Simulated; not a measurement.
CaHI (slab)

```
CELL_PARAMETERS angstrom
3.97284 0.00000 0.00000
0.00000 3.97284 0.00000
0.00000 0.00000 28.67228
ATOMIC_POSITIONS crystal
I 0.00000 0.50000 0.15695
Ca 0.50000 0.00000 0.21256
H 0.00000 0.00000 0.25436
H 0.50000 0.50000 0.25436
Ca 0.00000 0.50000 0.29615
I 0.50000 0.00000 0.35177
I 0.75000 0.37500 0.49407
Ca 0.25000 0.87500 0.54969
H 0.75000 0.87500 0.59148
H 0.25000 0.37500 0.59148
Ca 0.75000 0.37500 0.63328
I 0.25000 0.87500 0.68890
```

A point of a scan over the structure, not its minimum.

Level of theory: DFT PBE+D3(BJ), scalar-relativistic, plane waves, PAW.

What can the converged valence pseudo-density and electron localisation function tell about the bonding?

Ca–H (2.32 Å): ρ is about 0.2 e/Å³ halfway; the ELF climbs to about 1 towards the hydrogen.

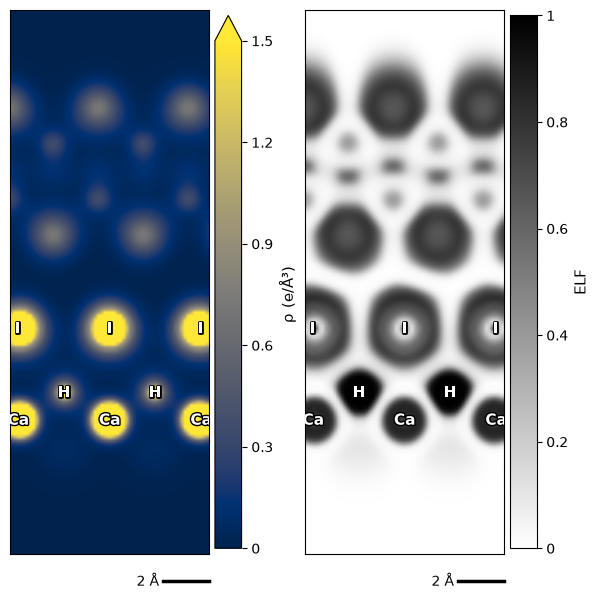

Computed valence pseudo-density and electron localisation function on the (100) plane of the calculation cell, a cut from vacuum to vacuum, in this order. 

The density is the valence pseudo-density of a PAW calculation; it isn't the true density close to the nuclei.

Timing: the PBE+D3(BJ) single point behind this (12 atoms in its input) took 21 s on 4 threads of Intel Xeon Platinum 8259CL (Skylake/Cascade Lake), with a peak memory of 1.3 GiB. The host was shared with other jobs. The program was a development build.
